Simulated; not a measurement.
# NbVB4 (P6/mmm): equation of state with a fit in Python

Where is the equilibrium volume of NbVB4 (P6/mmm), and how stiff is it? A script is to give an equation of state with a fit; the system is NbVB4 (P6/mmm).

Program: an electronic-structure code through its Python package. Level of theory: DFT LDA, plane waves, PAW. These are calculated values, not measurements.

## Step 1: The structure

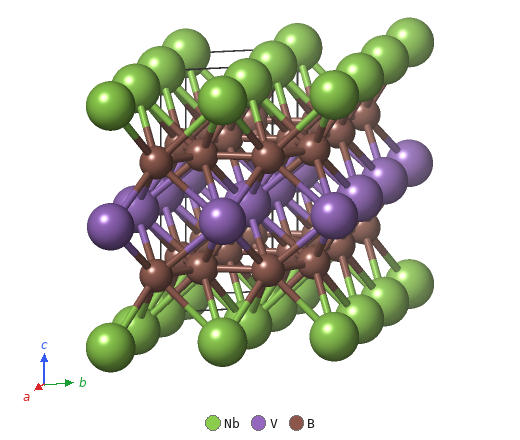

The starting structure, viewed slightly off an axis; niobium green, vanadium purple, boron brown. 3×2×1 cells are drawn. Atoms on cell faces are repeated.

No structure file is read: the coordinates are typed or built in the script.

## Step 2: The script

eos_nbvb4.py

```python
'''Equation of state of NbVB4.'''

import warnings

import dft as az
import numpy as np
from pymatgen.analysis.eos import EOS

vectors0 = np.array([
    [3.055108, 0.0, 0.0],
    [-1.527554, 2.645801, 0.0],
    [0.0, 0.0, 6.363005],
])
sites = [
    ('Nb', (0.0, 0.0, 0.0), 0.0),
    ('V', (0.0, 0.0, 0.5), 1.5),
    ('B', (1 / 3, 2 / 3, 0.734077), 0.0),
    ('B', (1 / 3, 2 / 3, 0.265923), 0.0),
    ('B', (2 / 3, 1 / 3, 0.734077), 0.0),
    ('B', (2 / 3, 1 / 3, 0.265923), 0.0),
]


def build(cell):
    crystal = az.Crystal(lattice=az.Lattice.of(cell))
    for symbol, position, moment in sites:
        crystal = crystal.atom(symbol, position, moment=moment or None)
    return crystal

warnings.simplefilter('ignore', az.DeckWarning)

# scale the volume, keep shape and fractions
volumes, energies = [], []
for scale in np.linspace(0.94, 1.06, 7):
    cell = vectors0 * scale ** (1 / 3)
    model = (
        build(cell).calculation()
        .basis(510)
        .occupations('Gaussian')
        .spin('collinear')
        .functional('lda')
        .pseudopotentials('paw')
        .kpoints(9, 9, 4)
    )
    report = model.run(threads=1, pin='off').report
    volumes.append(abs(np.linalg.det(cell)) / len(sites))
    energies.append(report['free_energy_ev'] / len(sites))
    print(f'V = {volumes[-1]:8.4f} A^3/atom  F = {energies[-1]:.5f} eV/atom')

for form in ['murnaghan']:
    fit = EOS(eos_name=form).fit(volumes, energies)
    print(f'{form:18s} V0 {fit.v0:8.4f} A^3/atom  B0 {fit.b0_GPa:7.1f} GPa  B1 {fit.b1:5.2f}')
```

## Step 3: The input behind the calls

The package turns the script's settings into the engine's input (first run):

```yaml
crystal:
  lattice:
    - [2.992741357425782, 0.0, 0.0]
    - [-1.496370678712891, 2.5917899060257414, 0.0]
    - [0.0, 0.0, 6.233111307687662]
  atoms:
    - { symbol: Nb, position: [0.0, 0.0, 0.0] }
    - { symbol: V, position: [0.0, 0.0, 0.5], spin: 1.5 }
    - { symbol: B, position: [0.3333333333333333, 0.6666666666666666, 0.734077] }
    - { symbol: B, position: [0.3333333333333333, 0.6666666666666666, 0.265923] }
    - { symbol: B, position: [0.6666666666666666, 0.3333333333333333, 0.734077] }
    - { symbol: B, position: [0.6666666666666666, 0.3333333333333333, 0.265923] }
basis:
  ecutwfc: 510.0
kpoints:
  mp_grid:
    grid: [9, 9, 4]
hamiltonian:
  xc: lda
  pseudopotentials:
    kind: paw
magnetization:
  spin_polarized: true
scf:
  occupations:
    method: gaussian
```

## Step 4: Running it

Command:

```console
> python eos_nbvb4.py
```

Log:

```text
RunWarning: the starting moments were not kept: the SCF closed with an absolute magnetisation of 3.0e-7 μB, where they sum to 1.5 μB in size (1 site). That is at most 0.1 of that sum. Measured as dr2_m measures the in/out step, that magnetisation stands 4.0e-14 eV from none, at or under the dr2_threshold of 1.0e-7 eV: [...]
V =   8.0579 A^3/atom  F = -1317.80703 eV/atom
V =   8.2294 A^3/atom  F = -1317.81039 eV/atom
V =   8.4008 A^3/atom  F = -1317.80673 eV/atom
V =   8.5722 A^3/atom  F = -1317.79675 eV/atom
V =   8.7437 A^3/atom  F = -1317.78106 eV/atom
V =   8.9151 A^3/atom  F = -1317.76021 eV/atom
V =   9.0866 A^3/atom  F = -1317.73471 eV/atom
murnaghan          V0   8.2227 A^3/atom  B0   315.9 GPa  B1  4.11
```

(Warnings from the package without file and line, shortened, repeats left out.)

Wall time 64 s (1 thread of Arm Neoverse V1, shared host); peak memory 0.57 GiB.

## Step 5: What changed from run to run

The engine's inputs for some of the other runs:

Run 2, against run 1:

```diff
@@ -3,3 +3,3 @@
-    - [2.992741357425782, 0.0, 0.0]
-    - [-1.496370678712891, 2.5917899060257414, 0.0]
-    - [0.0, 0.0, 6.233111307687662]
+    - [3.0138176951934454, 0.0, 0.0]
+    - [-1.5069088475967227, 2.610042548990253, 0.0]
+    - [0.0, 0.0, 6.277007904010061]
```

Run 4, against run 1:

```diff
@@ -3,3 +3,3 @@
-    - [2.992741357425782, 0.0, 0.0]
-    - [-1.496370678712891, 2.5917899060257414, 0.0]
-    - [0.0, 0.0, 6.233111307687662]
+    - [3.055108, 0.0, 0.0]
+    - [-1.527554, 2.645801, 0.0]
+    - [0.0, 0.0, 6.363005]
```

Run 6, against run 1:

```diff
@@ -3,3 +3,3 @@
-    - [2.992741357425782, 0.0, 0.0]
-    - [-1.496370678712891, 2.5917899060257414, 0.0]
-    - [0.0, 0.0, 6.233111307687662]
+    - [3.095311399886254, 0.0, 0.0]
+    - [-1.547655699943127, 2.680618163786829, 0.0]
+    - [0.0, 0.0, 6.446738352304807]
```

## Step 6: The engine's runs

From the records of these 7 runs:

```
run  volume (Å³/atom)  energy from run 2 (meV/atom)  SCF cycles  CPU time (s)
  1             8.058                          3.36          12           9.6
  2             8.229                          0.00          12           8.7
  3             8.401                          3.66          11           8.3
  4             8.572                         13.64          11           8.4
  5             8.744                         29.33          11           8.4
  6             8.915                         50.18          12           8.8
  7             9.087                         75.68          12           9.2
```

Energies are free energies F = E - TS of the smeared occupations. 

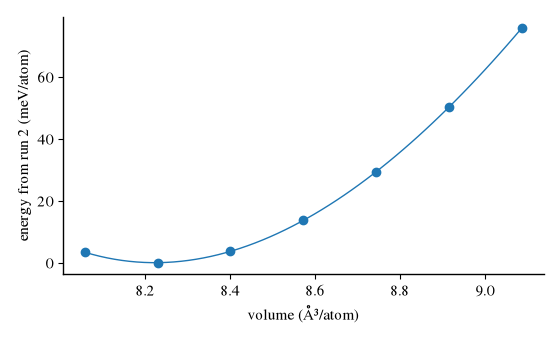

Energy against volume; the line is a third-order Birch-Murnaghan fit.

## Step 7: Results

```
                      quantity           value
                 runs compared               7
               range of energy  75.68 meV/atom
lowest point, volume (Å³/atom)           8.229
      equilibrium volume (fit)    8.22 Å³/atom
            bulk modulus (fit)         315 GPa
```

In words: A third-order Birch-Murnaghan fit through the 7 points has its minimum at 8.22 Å³ an atom, 4.1 % below the typed cell, with a bulk modulus of 315 GPa and dB/dP = 3.9. From that minimum the energy rises by 3.4 meV an atom on the compressed side and 75.7 meV on the expanded side. The window is off centre, so dB/dP is rough. Notes:
- The SCF didn't keep the moments it started from (some shrank, vanished or turned); what is printed is the state reached.
- Shape and fractional positions are held along the curve, so the bulk modulus is an upper value where they are free to relax.
- The mesh is modest for a metal, so energies can be off by several to tens of meV an atom and pressures by half a GPa or more; differences at equal mesh fare better.
- The structure comes from a database of computed cells and needn't be a stable or known phase.
- The script silences the warnings on its input, which a real study should read. The starting moments were not kept in at least one run, so it stands on a weaker or other magnetic state than the one typed.
